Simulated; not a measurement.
# Run report: RuC4, geometry relaxation (part 1 of 2)

System: RuC4 (5 atoms in the cell).
Method: DFT PBE, scalar-relativistic, plane waves, PAW, no spin polarisation.

The structure was made by a generator, so it may or may not be a known phase.

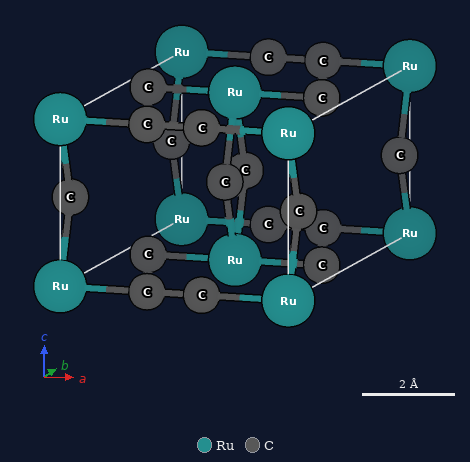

*The structure as given in the input (ball-and-stick view of the cell 2 times as large as that of the calculation, set on its symmetry axes, seen slightly off an axis). An atom can appear more than once, as a periodic image.*

Near neighbours in the periodic cell (some may lie outside the picture): Ru has 6 C at 2.00 to 2.01 Å; C has 1 C at 1.27 Å and 1 Ru at 2.01 Å; C has 1 C at 1.41 Å and 2 Ru at 2.00 Å.

**Input file**
```yaml
crystal:
  lattice:
    - [2.6427259315, -4.1963735271, 0.0]
    - [2.6427259315, 4.1963735271, 0.0]
    - [0.0, 0.0, 3.7402167367]
  atoms:
    - { symbol: Ru, position: [0.0, 0.0, 0.0] }
    - { symbol: C, position: [0.3801957183, 0.3801957183, 0.0] }
    - { symbol: C, position: [0.0841897254, 0.9158102746, 0.5] }
    - { symbol: C, position: [0.9158102746, 0.0841897254, 0.5] }
    - { symbol: C, position: [0.6198042817, 0.6198042817, 0.0] }
basis:
  ecutwfc: 420
kpoints:
  mp_grid: { grid: [8, 8, 10] }
hamiltonian:
  xc: pbe
scf:
  occupations: { method: gaussian, width: 0.1 }
output:
  forces: true
  stress: true
  eigenvalues: true
  write_density: true
  write_potential: true
  elf: true
  volumetric_format: npy
relax:
  adjacent_minimum: "off"
  f_tol: 0.01
  max_steps: 80
  cell: { stress_tol: 0.05 }
```

Hardware: 1 thread of Intel Xeon @ 2.50GHz (Skylake/Cascade Lake), 189 GiB of memory available, shared host.

Command:
```bash
dft run input.yaml --threads 1 --pin off --max-ram 2560MiB --backend cpu --events-out ev --progress --plain --runs-dir out
```

**Log**
```
Engine: dft, x86_64-unknown-linux-gnu
Pseudopotentials: kind: paw
Pseudopotential: Ru, paw, valence charge 16, recommended cutoff 420 eV (normal), Ru.paw
Pseudopotential: C, paw, valence charge 4, recommended cutoff 420 eV (normal), C.paw
Functional definition: PBE
  parameter kappa = 0.804
  parameter beta = 0.06672455060314922
  exchange = pbe_x(kappa = kappa, mu = beta*pi^2/3)
  correlation = pbe_c(beta = beta)
Crystal: 5 atoms, lattice volume = 82.957 Å³
Basis set: ecut = 420 eV, 1619 PW (Γ), exchange–correlation on 72×72×54 points (8 copies of the dense FFT grid, shifted against one another)
Bands: 21, of which v1, the nominal top of the filled ones, is band 16 counted from 1 (15 counted from 0)
Symmetry: 8 space group operations
Space group: Cmmm (ITA 65), of the structure as read, at distance tolerance 4.4e-5 Å
k-points: 126 of 640
Non-local potential: Ru, projectors of the file, l = 0: 3, l = 1: 2, l = 2: 2, l = 3: 1
Non-local potential: C, projectors of the file, l = 0: 2, l = 1: 2, l = 2: 1
PAW form: soft (Blöchl's): semilocal exchange-correlation on the pseudo side does not see the compensation charge
PAW one-centre angular grid: Ru, 590 points (default); XC on 64 Gauss nodes
PAW one-centre angular grid: C, 110 points (default); XC on 64 Gauss nodes
Initial density: superposition of atomic densities (neutral atoms: chi_scale 0, normalization atom), corrected by the library's trained network
Initial wavefunctions: pseudopotential atomic-orbital guess
Functional: x = pbe(κ = 0.804, μ = 0.2195149727645171), c = pbe(β = 0.06672455060314922)
SCF iter   1: F=—  HF=-6873.060740 eV  |F-HF|=—  |Δ(HF+E_count)|=         —  Δρ=3.30e-2  dr2=1.51e0  ethr=1.77e-3  ⟨swp⟩=5.4  Hψ=12076  notcnv=0
preconditioner: auto → LDOS  [metal: Δε(μ)=0.005 eV  Ē_g=8.231 eV  σ=0.100 eV  W_gap=0.03  n_scr=20 (ndim 8)  ℏωp=20.0 eV  f_vac=0.180  D(μ)=2.90/eV (n_scr^D=22)  β→1.0]
SCF iter   2: F=—  HF=-6872.857439 eV  |F-HF|=—  |Δ(HF+E_count)|=   2.03e-1  Δρ=1.79e-2  dr2=1.21e-1  ethr=1.77e-3  ⟨swp⟩=2.4  Hψ=5655  notcnv=0  defer=28
SCF iter   3: F=—  HF=-6872.841069 eV  |F-HF|=—  |Δ(HF+E_count)|=   1.64e-2  Δρ=5.19e-3  dr2=1.65e-2  ethr=3.78e-4  ⟨swp⟩=2.0  Hψ=5195  notcnv=0  defer=28
SCF iter   4: F=—  HF=-6872.837016 eV  |F-HF|=—  |Δ(HF+E_count)|=   4.05e-3  Δρ=1.01e-3  dr2=7.98e-4  ethr=5.16e-5  ⟨swp⟩=2.8  Hψ=5672  notcnv=0  defer=21
SCF iter   5: F=—  HF=-6872.837042 eV  |F-HF|=—  |Δ(HF+E_count)|=   2.59e-5  Δρ=3.72e-4  dr2=9.98e-5  ethr=2.49e-6  ⟨swp⟩=2.4  Hψ=4384  notcnv=0  defer=21
SCF iter   6: F=—  HF=-6872.837073 eV  |F-HF|=—  |Δ(HF+E_count)|=   3.08e-5  Δρ=1.32e-4  dr2=1.15e-5  ethr=3.12e-7  ⟨swp⟩=1.8  Hψ=2979  notcnv=0  defer=21
SCF iter   7: F=—  HF=-6872.837077 eV  |F-HF|=—  |Δ(HF+E_count)|=   3.95e-6  Δρ=3.27e-5  dr2=4.14e-7  ethr=3.60e-8  ⟨swp⟩=2.4  Hψ=3869  notcnv=0  defer=21
SCF iter   8: F=-6872.837078 eV  HF=-6872.837078 eV  |F-HF|=1.41e-8  |Δ(HF+E_count)|=   5.37e-7  Δρ=5.15e-6  dr2=5.05e-9  ethr=3.13e-10  ⟨swp⟩=10.8  Hψ=19471  notcnv=0
SCF 1 converged in 8 iterations: F = -6872.837078 eV  dr2 = 5.05e-9
  greatest PAW one-centre occupation: 0.997 electrons in one spin orbital (limit 2), on the Ru atom at site 0 (counted from 0), in its partial waves of l = 0
relax step   1: F+E_penalty+E_count = -6872.83707753 eV  Δ(F+E_penalty+E_count) = +0.000e0 eV  max|allowed force component| = 3.165e-1 eV/Å  Δτ_max = 0.0000 Å  P = -0.055 GPa  Ω = 82.957 Å³  (8 SCF iters, dr2 threshold 1.00e-7 eV, accepted)
Crystal: 5 atoms, lattice volume = 83.980 Å³
Basis set: ecut = 420 eV, 1655 PW (Γ), exchange–correlation on 72×72×54 points (8 copies of the dense FFT grid, shifted against one another)
Initial density: handed on by an earlier stage of this run
Initial wavefunctions: those handed on with the density
iter 1 solved again at ethr=2.69e-5 eV; its pass at ethr=3.10e-3 eV (dr2=8.60e-3 eV) is discarded
SCF iter   1: F=—  HF=-6872.840364 eV  |F-HF|=—  |Δ(HF+E_count)|=         —  Δρ=2.39e-3  dr2=9.03e-3  ethr=2.69e-5  ⟨swp⟩=2.0  Hψ=15491  notcnv=0
preconditioner: auto → LDOS  [metal: Δε(μ)=0.020 eV  Ē_g=8.193 eV  σ=0.100 eV  W_gap=0.11  n_scr=20 (ndim 8)  ℏωp=19.9 eV  f_vac=0.190  D(μ)=2.75/eV (n_scr^D=22)  β→1.0]
SCF iter   2: F=—  HF=-6872.839259 eV  |F-HF|=—  |Δ(HF+E_count)|=   1.11e-3  Δρ=5.65e-4  dr2=1.07e-4  ethr=2.69e-5  ⟨swp⟩=2.0  Hψ=3353  notcnv=0
SCF iter   3: F=—  HF=-6872.839347 eV  |F-HF|=—  |Δ(HF+E_count)|=   8.83e-5  Δρ=3.13e-4  dr2=1.03e-4  ethr=3.35e-7  ⟨swp⟩=2.0  Hψ=4602  notcnv=0
SCF iter   4: F=—  HF=-6872.839334 eV  |F-HF|=—  |Δ(HF+E_count)|=   1.30e-5  Δρ=6.31e-5  dr2=3.25e-6  ethr=3.23e-7  ⟨swp⟩=2.2  Hψ=3682  notcnv=0
SCF iter   5: F=-6872.839334 eV  HF=-6872.839334 eV  |F-HF|=1.54e-7  |Δ(HF+E_count)|=   5.12e-7  Δρ=2.05e-5  dr2=3.65e-7  ethr=1.56e-9  ⟨swp⟩=11.0  Hψ=21064  notcnv=0
SCF 2 converged in 5 iterations: F = -6872.839334 eV  dr2 = 3.65e-7
[... from here on the iterations of each SCF are left out, up to the last one ...]
relax step   2: F+E_penalty+E_count = -6872.83933427 eV  Δ(F+E_penalty+E_count) = -2.257e-3 eV  max|allowed force component| = 1.748e-1 eV/Å  Δτ_max = 0.0109 Å  P = -0.012 GPa  Ω = 83.980 Å³  energy of the carried Pulay correction = -1.659e-3 eV  (5 SCF iters, dr2 threshold 5.00e-7 eV, accepted)
Crystal: 5 atoms, lattice volume = 86.922 Å³
Basis set: ecut = 420 eV, 1723 PW (Γ), exchange–correlation on 72×72×54 points (8 copies of the dense FFT grid, shifted against one another)
preconditioner: auto → LDOS  [metal: Δε(μ)=0.005 eV  Ē_g=8.199 eV  σ=0.100 eV  W_gap=0.03  n_scr=20 (ndim 8)  ℏωp=19.5 eV  f_vac=0.224  D(μ)=2.99/eV (n_scr^D=26)  β→1.0]
the search or the solves at the SCF's close seem to have found levels that the self-consistency loop had missed (the run counts 1). By its estimate they hold under 1e-12 electrons; where the run keeps them, the occupations were computed again with them
SCF 3 converged in 6 iterations: F = -6872.837837 eV  dr2 = 1.19e-7
relax step   3: F+E_penalty+E_count = -6872.83783714 eV  Δ(F+E_penalty+E_count) = +1.497e-3 eV  max|allowed force component| = 1.740e-1 eV/Å  Δτ_max = 0.0290 Å  P = +0.198 GPa  Ω = 86.922 Å³  energy of the carried Pulay correction = -6.322e-3 eV  (6 SCF iters, dr2 threshold 5.00e-7 eV, accepted)
Crystal: 5 atoms, lattice volume = 86.602 Å³
Basis set: ecut = 420 eV, 1715 PW (Γ), exchange–correlation on 72×72×54 points (8 copies of the dense FFT grid, shifted against one another)
preconditioner: auto → LDOS  [metal: Δε(μ)=0.022 eV  Ē_g=8.204 eV  σ=0.100 eV  W_gap=0.12  n_scr=20 (ndim 8)  ℏωp=19.5 eV  f_vac=0.213  D(μ)=2.73/eV (n_scr^D=22)  β→1.0]
SCF 4 converged in 5 iterations: F = -6872.838793 eV  dr2 = 1.22e-7
relax step   4: F+E_penalty+E_count = -6872.83879280 eV  Δ(F+E_penalty+E_count) = -9.557e-4 eV  max|allowed force component| = 7.615e-2 eV/Å  Δτ_max = 0.0051 Å  P = -0.056 GPa  Ω = 86.602 Å³  energy of the carried Pulay correction = -5.822e-3 eV  (5 SCF iters, dr2 threshold 5.00e-7 eV, accepted)
Crystal: 5 atoms, lattice volume = 86.783 Å³
preconditioner: auto → LDOS  [metal: Δε(μ)=0.021 eV  Ē_g=8.203 eV  σ=0.100 eV  W_gap=0.12  n_scr=20 (ndim 8)  ℏωp=19.5 eV  f_vac=0.215  D(μ)=2.76/eV (n_scr^D=22)  β→1.0]
SCF 5 converged in 5 iterations: F = -6872.838561 eV  dr2 = 4.80e-8
relax step   5: F+E_penalty+E_count = -6872.83856053 eV  Δ(F+E_penalty+E_count) = +2.323e-4 eV  max|allowed force component| = 1.237e-2 eV/Å  Δτ_max = 0.0011 Å  P = -0.078 GPa  Ω = 86.783 Å³  energy of the carried Pulay correction = -6.104e-3 eV  (5 SCF iters, dr2 threshold 3.62e-7 eV, accepted)
Crystal: 5 atoms, lattice volume = 86.840 Å³
preconditioner: auto → LDOS  [metal: Δε(μ)=0.021 eV  Ē_g=8.207 eV  σ=0.100 eV  W_gap=0.12  n_scr=20 (ndim 8)  ℏωp=19.5 eV  f_vac=0.215  D(μ)=2.74/eV (n_scr^D=22)  β→1.0]
SCF 6 converged in 4 iterations: F = -6872.838526 eV  dr2 = 3.50e-8
relax step   6: F+E_penalty+E_count = -6872.83852620 eV  Δ(F+E_penalty+E_count) = +3.433e-5 eV  max|allowed force component| = 1.761e-2 eV/Å  Δτ_max = 0.0007 Å  P = +0.019 GPa  Ω = 86.840 Å³  energy of the carried Pulay correction = -6.193e-3 eV  (4 SCF iters, dr2 threshold 1.74e-7 eV, accepted)
Crystal: 5 atoms, lattice volume = 86.909 Å³
preconditioner: auto → LDOS  [metal: Δε(μ)=0.021 eV  Ē_g=8.205 eV  σ=0.100 eV  W_gap=0.12  n_scr=20 (ndim 8)  ℏωp=19.5 eV  f_vac=0.216  D(μ)=2.75/eV (n_scr^D=22)  β→1.0]
SCF 7 converged in 6 iterations: F = -6872.838424 eV  dr2 = 2.22e-10
relax step   7: F+E_penalty+E_count = -6872.83842388 eV  Δ(F+E_penalty+E_count) = +1.023e-4 eV  max|allowed force component| = 3.760e-4 eV/Å  Δτ_max = 0.0005 Å  P = -0.000 GPa  Ω = 86.909 Å³  energy of the carried Pulay correction = -6.301e-3 eV  (6 SCF iters, dr2 threshold 1.94e-8 eV, accepted)
Initial wavefunctions: pseudopotential atomic-orbital guess (no wavefunctions were taken with the density)
preconditioner: auto → LDOS  [metal: Δε(μ)=0.021 eV  Ē_g=8.206 eV  σ=0.100 eV  W_gap=0.12  n_scr=20 (ndim 8)  ℏωp=19.5 eV  f_vac=0.216  D(μ)=2.75/eV (n_scr^D=22)  β→1.0]
SCF 8 converged in 6 iterations: F = -6872.846715 eV  dr2 = 4.35e-12
relax step   8: F+E_penalty+E_count = -6872.84671477 eV  Δ(F+E_penalty+E_count) = -8.291e-3 eV  max|allowed force component| = 2.172e-3 eV/Å  Δτ_max = 0.0000 Å  P = +0.123 GPa  Ω = 86.909 Å³  stress off target by 2.12e-1 GPa  SCF on the basis re-selected at this cell (its energy is not comparable with the rows above)  (6 SCF iters)
basis re-selected at this cell: Δ(F+E_penalty+E_count) = -8.291e-3 eV, ΔP = +0.124 GPa vs the last step (what re-selecting the basis moved, of the pressure what is left beyond the Pulay correction that the steps carried, after the strain that the cell walked since its last selection, with what the two solves' SCF thresholds leave and, on support functions, any second-order correction that the steps lacked; it is no measure of the basis error at this ecutwfc). This SCF's stress stands 2.12e-1 GPa from its target on what of the cell is left free (relax.cell.stress_tol is 5.00e-2 GPa) and its largest allowed force component is 2.17e-3 eV/Å (relax.f_tol is 1.00e-2 eV/Å): not within both, so this SCF does not close the relaxation
Crystal: 5 atoms, lattice volume = 88.691 Å³
Basis set: ecut = 420 eV, 1747 PW (Γ), exchange–correlation on 72×72×54 points (8 copies of the dense FFT grid, shifted against one another)
preconditioner: auto → LDOS  [metal: Δε(μ)=0.019 eV  Ē_g=8.196 eV  σ=0.100 eV  W_gap=0.11  n_scr=20 (ndim 8)  ℏωp=19.3 eV  f_vac=0.234  D(μ)=2.88/eV (n_scr^D=26)  β→1.0]
the search or the solves at the SCF's close seem to have found levels that the self-consistency loop had missed (the run counts 1). By its estimate they hold under 1e-12 electrons; where the run keeps them, the occupations were computed again with them
SCF 9 converged in 6 iterations: F = -6872.845796 eV  dr2 = 6.53e-8
relax step   9: F+E_penalty+E_count = -6872.84579567 eV  Δ(F+E_penalty+E_count) = +9.191e-4 eV  max|allowed force component| = 2.494e-2 eV/Å  Δτ_max = 0.0138 Å  P = +0.089 GPa  Ω = 88.691 Å³  energy of the carried Pulay correction = -2.628e-3 eV  (6 SCF iters, dr2 threshold 1.12e-7 eV, accepted)
Crystal: 5 atoms, lattice volume = 90.114 Å³
Basis set: ecut = 420 eV, 1775 PW (Γ), exchange–correlation on 72×72×54 points (8 copies of the dense FFT grid, shifted against one another)
preconditioner: auto → LDOS  [metal: Δε(μ)=0.015 eV  Ē_g=8.196 eV  σ=0.100 eV  W_gap=0.09  n_scr=20 (ndim 8)  ℏωp=19.2 eV  f_vac=0.247  D(μ)=2.88/eV (n_scr^D=26)  β→1.0]
SCF 10 converged in 7 iterations: F = -6872.843929 eV  dr2 = 7.48e-10
relax step  10: F+E_penalty+E_count = -6872.84392922 eV  Δ(F+E_penalty+E_count) = +1.866e-3 eV  max|allowed force component| = 2.381e-2 eV/Å  Δτ_max = 0.0102 Å  P = +0.023 GPa  Ω = 90.114 Å³  energy of the carried Pulay correction = -4.896e-3 eV  (7 SCF iters, dr2 threshold 6.30e-8 eV, accepted)
Crystal: 5 atoms, lattice volume = 90.012 Å³
Basis set: ecut = 420 eV, 1767 PW (Γ), exchange–correlation on 72×72×54 points (8 copies of the dense FFT grid, shifted against one another)
preconditioner: auto → LDOS  [metal: Δε(μ)=0.018 eV  Ē_g=8.202 eV  σ=0.100 eV  W_gap=0.10  n_scr=20 (ndim 8)  ℏωp=19.2 eV  f_vac=0.244  D(μ)=2.81/eV (n_scr^D=20)  β→1.0]
SCF 11 converged in 5 iterations: F = -6872.844105 eV  dr2 = 8.53e-9
relax step  11: F+E_penalty+E_count = -6872.84410540 eV  Δ(F+E_penalty+E_count) = -1.762e-4 eV  max|allowed force component| = 4.156e-3 eV/Å  Δτ_max = 0.0010 Å  P = +0.004 GPa  Ω = 90.012 Å³  energy of the carried Pulay correction = -4.729e-3 eV  (5 SCF iters, dr2 threshold 3.54e-8 eV, accepted)
preconditioner: auto → LDOS  [metal: Δε(μ)=0.018 eV  Ē_g=8.202 eV  σ=0.100 eV  W_gap=0.10  n_scr=20 (ndim 8)  ℏωp=19.2 eV  f_vac=0.244  D(μ)=2.82/eV (n_scr^D=22)  β→1.0]
SCF 12 converged in 6 iterations: F = -6872.849778 eV  dr2 = 9.83e-12
relax step  12: F+E_penalty+E_count = -6872.84977786 eV  Δ(F+E_penalty+E_count) = -5.672e-3 eV  max|allowed force component| = 4.366e-3 eV/Å  Δτ_max = 0.0000 Å  P = +0.042 GPa  Ω = 90.012 Å³  stress off target by 1.24e-1 GPa  SCF on the basis re-selected at this cell (its energy is not comparable with the rows above)  (6 SCF iters)
basis re-selected at this cell: Δ(F+E_penalty+E_count) = -5.672e-3 eV, ΔP = +0.038 GPa vs the last step (what re-selecting the basis moved, of the pressure what is left beyond the Pulay correction that the steps carried, after the strain that the cell walked since its last selection, with what the two solves' SCF thresholds leave and, on support functions, any second-order correction that the steps lacked; it is no measure of the basis error at this ecutwfc). This SCF's stress stands 1.24e-1 GPa from its target on what of the cell is left free (relax.cell.stress_tol is 5.00e-2 GPa) and its largest allowed force component is 4.37e-3 eV/Å (relax.f_tol is 1.00e-2 eV/Å): not within both, so this SCF does not close the relaxation
Crystal: 5 atoms, lattice volume = 91.395 Å³
Basis set: ecut = 420 eV, 1807 PW (Γ), exchange–correlation on 72×72×54 points (8 copies of the dense FFT grid, shifted against one another)
preconditioner: auto → LDOS  [metal: Δε(μ)=0.009 eV  Ē_g=8.194 eV  σ=0.100 eV  W_gap=0.05  n_scr=20 (ndim 8)  ℏωp=19.0 eV  f_vac=0.253  D(μ)=2.90/eV (n_scr^D=26)  β→1.0]
SCF 13 converged in 7 iterations: F = -6872.848494 eV  dr2 = 8.40e-10
relax step  13: F+E_penalty+E_count = -6872.84849358 eV  Δ(F+E_penalty+E_count) = +1.284e-3 eV  max|allowed force component| = 1.679e-2 eV/Å  Δτ_max = 0.0100 Å  P = +0.048 GPa  Ω = 91.395 Å³  energy of the carried Pulay correction = -1.983e-3 eV  (7 SCF iters, dr2 threshold 3.85e-8 eV, accepted)
Crystal: 5 atoms, lattice volume = 92.437 Å³
Basis set: ecut = 420 eV, 1811 PW (Γ), exchange–correlation on 72×72×54 points (8 copies of the dense FFT grid, shifted against one another)
preconditioner: auto → LDOS  [metal: Δε(μ)=0.010 eV  Ē_g=8.194 eV  σ=0.100 eV  W_gap=0.06  n_scr=20 (ndim 8)  ℏωp=18.9 eV  f_vac=0.260  D(μ)=2.90/eV (n_scr^D=26)  β→1.0]
SCF 14 converged in 7 iterations: F = -6872.847017 eV  dr2 = 4.74e-10
relax step  14: F+E_penalty+E_count = -6872.84701726 eV  Δ(F+E_penalty+E_count) = +1.476e-3 eV  max|allowed force component| = 1.460e-2 eV/Å  Δτ_max = 0.0071 Å  P = +0.016 GPa  Ω = 92.437 Å³  energy of the carried Pulay correction = -3.616e-3 eV  (7 SCF iters, dr2 threshold 2.04e-8 eV, accepted)
Crystal: 5 atoms, lattice volume = 92.384 Å³
preconditioner: auto → LDOS  [metal: Δε(μ)=0.010 eV  Ē_g=8.198 eV  σ=0.100 eV  W_gap=0.06  n_scr=20 (ndim 8)  ℏωp=18.9 eV  f_vac=0.258  D(μ)=2.86/eV (n_scr^D=24)  β→1.0]
SCF 15 converged in 5 iterations: F = -6872.847109 eV  dr2 = 1.74e-9
relax step  15: F+E_penalty+E_count = -6872.84710856 eV  Δ(F+E_penalty+E_count) = -9.130e-5 eV  max|allowed force component| = 6.172e-3 eV/Å  Δτ_max = 0.0006 Å  P = -0.007 GPa  Ω = 92.384 Å³  energy of the carried Pulay correction = -3.529e-3 eV  (5 SCF iters, dr2 threshold 1.33e-8 eV, accepted)
SCF 16 converged in 6 iterations: F = -6872.851059 eV  dr2 = 6.57e-12
relax step  16: F+E_penalty+E_count = -6872.85105862 eV  Δ(F+E_penalty+E_count) = -3.950e-3 eV  max|allowed force component| = 7.438e-3 eV/Å  Δτ_max = 0.0000 Å  P = +0.002 GPa  Ω = 92.384 Å³  stress off target by 5.62e-2 GPa  SCF on the basis re-selected at this cell (its energy is not comparable with the rows above)  (6 SCF iters)
basis re-selected at this cell: Δ(F+E_penalty+E_count) = -3.950e-3 eV, ΔP = +0.009 GPa vs the last step (what re-selecting the basis moved, of the pressure what is left beyond the Pulay correction that the steps carried, after the strain that the cell walked since its last selection, with what the two solves' SCF thresholds leave and, on support functions, any second-order correction that the steps lacked; it is no measure of the basis error at this ecutwfc). This SCF's stress stands 5.62e-2 GPa from its target on what of the cell is left free (relax.cell.stress_tol is 5.00e-2 GPa) and its largest allowed force component is 7.44e-3 eV/Å (relax.f_tol is 1.00e-2 eV/Å): not within both, so this SCF does not close the relaxation
Crystal: 5 atoms, lattice volume = 93.524 Å³
Basis set: ecut = 420 eV, 1819 PW (Γ), exchange–correlation on 72×72×54 points (8 copies of the dense FFT grid, shifted against one another)
preconditioner: auto → LDOS  [metal: Δε(μ)=0.012 eV  Ē_g=8.193 eV  σ=0.100 eV  W_gap=0.07  n_scr=20 (ndim 8)  ℏωp=18.8 eV  f_vac=0.267  D(μ)=2.92/eV (n_scr^D=24)  β→1.0]
SCF 17 converged in 7 iterations: F = -6872.849753 eV  dr2 = 6.31e-10
relax step  17: F+E_penalty+E_count = -6872.84975253 eV  Δ(F+E_penalty+E_count) = +1.306e-3 eV  max|allowed force component| = 6.346e-3 eV/Å  Δτ_max = 0.0078 Å  P = +0.010 GPa  Ω = 93.524 Å³  energy of the carried Pulay correction = -1.585e-3 eV  (7 SCF iters, dr2 threshold 7.89e-9 eV, accepted)
Crystal: 5 atoms, lattice volume = 94.019 Å³
preconditioner: auto → LDOS  [metal: Δε(μ)=0.012 eV  Ē_g=8.195 eV  σ=0.100 eV  W_gap=0.06  n_scr=20 (ndim 8)  ℏωp=18.8 eV  f_vac=0.269  D(μ)=2.90/eV (n_scr^D=24)  β→1.0]
SCF 18 converged in 8 iterations: F = -6872.849045 eV  dr2 = 1.10e-11
relax step  18: F+E_penalty+E_count = -6872.84904482 eV  Δ(F+E_penalty+E_count) = +7.077e-4 eV  max|allowed force component| = 3.633e-3 eV/Å  Δτ_max = 0.0032 Å  P = +0.007 GPa  Ω = 94.019 Å³  energy of the carried Pulay correction = -2.321e-3 eV  (8 SCF iters, accepted)
Basis set: ecut = 420 eV, 1819 PW (Γ), exchange–correlation on 80×80×54 points (8 copies of the dense FFT grid, shifted against one another)
iter 1 solved again at ethr=1.88e-7 eV; its pass at ethr=3.10e-3 eV (dr2=6.03e-5 eV) is discarded
SCF iter   1: F=—  HF=-6872.851466 eV  |F-HF|=—  |Δ(HF+E_count)|=         —  Δρ=7.95e-5  dr2=9.47e-7  ethr=1.88e-7  ⟨swp⟩=3.8  Hψ=20297  notcnv=0
preconditioner: auto → LDOS  [metal: Δε(μ)=0.012 eV  Ē_g=8.198 eV  σ=0.100 eV  W_gap=0.07  n_scr=20 (ndim 8)  ℏωp=18.8 eV  f_vac=0.268  D(μ)=2.89/eV (n_scr^D=24)  β→1.0]
SCF iter   2: F=—  HF=-6872.851513 eV  |F-HF|=—  |Δ(HF+E_count)|=   4.70e-5  Δρ=9.61e-6  dr2=6.80e-8  ethr=2.96e-9  ⟨swp⟩=2.0  Hψ=4317  notcnv=0
SCF iter   3: F=—  HF=-6872.851513 eV  |F-HF|=—  |Δ(HF+E_count)|=   3.91e-9  Δρ=3.35e-6  dr2=8.21e-9  ethr=2.13e-10  ⟨swp⟩=2.0  Hψ=3999  notcnv=0
SCF iter   4: F=—  HF=-6872.851513 eV  |F-HF|=—  |Δ(HF+E_count)|=  8.46e-11  Δρ=6.82e-7  dr2=3.63e-10  ethr=2.56e-11  ⟨swp⟩=2.5  Hψ=4382  notcnv=0
SCF iter   5: F=-6872.851513 eV  HF=-6872.851513 eV  |F-HF|=2.73e-12  |Δ(HF+E_count)|=  1.36e-11  Δρ=1.74e-7  dr2=2.21e-11  ethr=1.00e-12  ⟨swp⟩=7.2  Hψ=13658  notcnv=0
SCF 19 converged in 5 iterations: F = -6872.851513 eV  dr2 = 2.21e-11
relax step  19: F+E_penalty+E_count = -6872.85151296 eV  Δ(F+E_penalty+E_count) = -2.468e-3 eV  max|allowed force component| = 3.441e-3 eV/Å  Δτ_max = 0.0000 Å  P = +0.009 GPa  Ω = 94.019 Å³  stress off target by 4.00e-2 GPa  SCF on the basis re-selected at this cell (its energy is not comparable with the rows above)  (5 SCF iters)
```

The PBE cell relaxation behind this (5 atoms in its input) took 9.9 min of wall time on one thread of Intel Xeon at 2.5 GHz (Skylake/Cascade Lake). The machine was shared, and the program was a development build.
